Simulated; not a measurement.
HF: geometry relaxation

HF, computed with RKS PBE0-D4/def2-TZVP.

Figures and captions count atoms from 1; the log counts them from 0 in places.

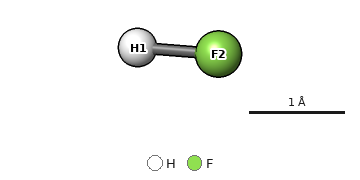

*The structure as given in the input (ball-and-stick view, seen at a tilt; atoms are numbered from 1 in the order of the input).*

## Input file
```yaml
crystal:
  periodic: [false, false, false]
  atoms:
    - {symbol: H, position_ang: [1.669303, -0.108311, -1.170422]}
    - {symbol: F, position_ang: [1.496018, -0.940917, -0.791988]}
basis:
  gaussian: {orbitals: def2-TZVP}
hamiltonian: {xc: pbe0, dispersion: d4}
relax: {f_tol: 0.005, max_steps: 200}
```

Machine: 4 threads of Arm Neoverse V1, 23 GiB of memory available, shared host.

Run as:
```bash
dft run in.yaml --threads 4 --pin off --events-out ev --progress --plain --max-ram 9574MiB
```

## Output
```
Functional definition: PBE0
  name "PBE0"
  cite "Adamo & Barone, J. Chem. Phys. 110, 6158 (1999) doi:10.1063/1.478522"
  cite "Perdew, Burke & Ernzerhof, Phys. Rev. Lett. 77, 3865 (1996) doi:10.1103/PhysRevLett.77.3865"
  parent pbe
  parameter a = 0.25
  parameter kappa = 0.804
  parameter beta = 0.06672455060314922
  exchange = (1 - a)*pbe_x(kappa = kappa, mu = beta*pi^2/3) + a*exact_x
  correlation = pbe_c(beta = beta)
200 factors; their error is unknown
mean field evaluation 1: about -2730.4180 eV, gradient 3.1e1 eV
mean field evaluation 2: about -2729.1226 eV, gradient 4.6e1 eV
mean field evaluation 4: about -2731.7856 eV, gradient 1.3e-1 eV
mean field evaluation 8: about -2731.7983 eV, gradient 1.2e-2 eV
mean field -2731.79825196 eV, -100.3917340803 hartree, gradient 6.9e-6 eV, S^2 0.000000; 0 other end points of the search recorded, 0 dependent functions left out
the calculation of the forces begins
reference -2731.79826056 eV, -100.3917343962 hartree; 5, 5 occupied and 32, 32 virtual orbitals, 200 factors
relax step   1: F+E_penalty+E_count = -2731.79976880 eV  Δ(F+E_penalty+E_count) = +0.000e0 eV  max|allowed force component| = 5.636e-1 eV/Å  Δτ_max = 0.0000 Å  (21 SCF iters, accepted)
these checks for a lower state are left out or cut short: starts, cluster_reference, orbital_swaps, neighbouring_geometries, increment
200 factors; their error is unknown
mean field evaluation 16: about -2731.7889 eV, gradient 8.2e-4 eV
mean field -2731.80154957 eV, -100.3918552652 hartree, gradient 2.5e-5 eV, S^2 0.000000; 0 other end points of the search recorded, 0 dependent functions left out
the calculation of the forces begins
reference -2731.80155804 eV, -100.3918555765 hartree; 5, 5 occupied and 32, 32 virtual orbitals, 200 factors
relax step   2: F+E_penalty+E_count = -2731.80306360 eV  Δ(F+E_penalty+E_count) = -3.295e-3 eV  max|allowed force component| = 1.199e-1 eV/Å  Δτ_max = 0.0043 Å  (25 SCF iters, accepted)
these checks for a lower state are left out or cut short: starts, cluster_reference, orbital_swaps, neighbouring_geometries, increment
200 factors; their error is unknown
mean field -2731.80169987 eV, -100.3918607885 hartree, gradient 2.5e-5 eV, S^2 0.000000; 0 other end points of the search recorded, 0 dependent functions left out
the calculation of the forces begins
reference -2731.80170830 eV, -100.3918610985 hartree; 5, 5 occupied and 32, 32 virtual orbitals, 200 factors
relax step   3: F+E_penalty+E_count = -2731.80321314 eV  Δ(F+E_penalty+E_count) = -1.495e-4 eV  max|allowed force component| = 3.408e-3 eV/Å  Δτ_max = 0.0011 Å  (25 SCF iters, accepted)
200 factors; their error is unknown
mean field evaluation 32: about -2731.7890 eV, gradient 2.0e-5 eV
```

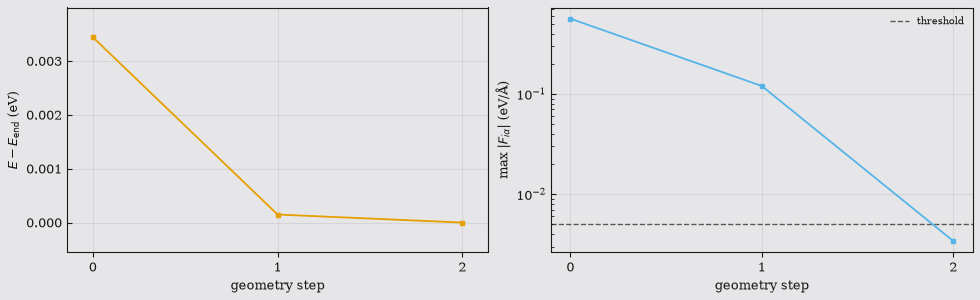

*Progress of the relaxation, step by step (the first geometry is step 0 here and step 1 in the log).*

The energy falls by 0.003 eV in 2 geometry steps. The largest force component goes from 0.56 to 0.0034 eV/Å. The largest moves after the best rigid fit, 0.005 Å, are those of H1 and F2. By element the largest moves are F 0.005 Å, H 0.005 Å. Among the contacts that change: H1–F2 0.931 → 0.920 Å. (Atoms are counted from 1 in the order of the input.)

```
mean field -2731.80169987 eV, -100.3918607885 hartree, gradient 2.5e-5 eV, S^2 0.000000; 1 other end points of the search recorded, 0 dependent functions left out
the calculation of the forces begins
reference -2731.80170830 eV, -100.3918610985 hartree; 5, 5 occupied and 32, 32 virtual orbitals, 200 factors
Total energy: -2731.80322158 eV, -100.3919167103 hartree
Atom 0 at     1.668293    -0.113166    -1.168216 Å, force     0.000709     0.003408    -0.001549 eV/Å
Atom 1 at     1.497028    -0.936062    -0.794194 Å, force    -0.000709    -0.003408     0.001549 eV/Å
Dipole moment:     0.074613     0.358504    -0.162946 e Å
```

## Trajectory as extended XYZ (Å, eV, eV/Å), 3 frames, from step=1 to step=3
```
2
Properties=species:S:1:pos:R:3:forces:R:3 step=1 energy=-2731.79977
H     1.6693   -0.1083   -1.1704   -0.1173  -0.5636   0.2562
F     1.4960   -0.9409   -0.7920    0.1173   0.5636  -0.2562
2
Properties=species:S:1:pos:R:3:forces:R:3 step=2 energy=-2731.80306
H     1.6685   -0.1121   -1.1687   -0.0250  -0.1199   0.0545
F     1.4968   -0.9371   -0.7937    0.0250   0.1199  -0.0545
2
Properties=species:S:1:pos:R:3:forces:R:3 step=3 energy=-2731.80321
H     1.6683   -0.1132   -1.1682    0.0007   0.0034  -0.0015
F     1.4970   -0.9361   -0.7942   -0.0007  -0.0034   0.0015
```

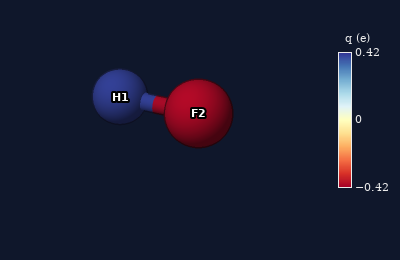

*Mulliken charges, as the colour of each atom (ball-and-stick view, seen at a tilt; atoms are numbered from 1 in the order of the input).*

By element: H +0.40 and F −0.40 e.

## Summary

```json
{"quantity": "outcome", "value": "converged"}
{"quantity": "total energy", "value": "−2731.8032 eV"}
{"quantity": "mean-field energy", "value": "−2731.8017 eV"}
{"quantity": "dispersion energy", "value": "−0.0015 eV"}
{"quantity": "SCF solution under orbital rotations", "value": "stable"}
{"quantity": "largest force (length of the vector) at the end", "value": "0.004 eV/Å"}
{"quantity": "dipole moment", "value": "1.93 D"}
{"quantity": "peak memory", "value": "0.55 GiB"}
```

The PBE0-D4/def2-TZVP relaxation behind this (2 atoms in its input) took 0.4 s (wall time) on 4 threads of Arm Neoverse V1. The machine was shared, so the time is rough. The program was a development build.
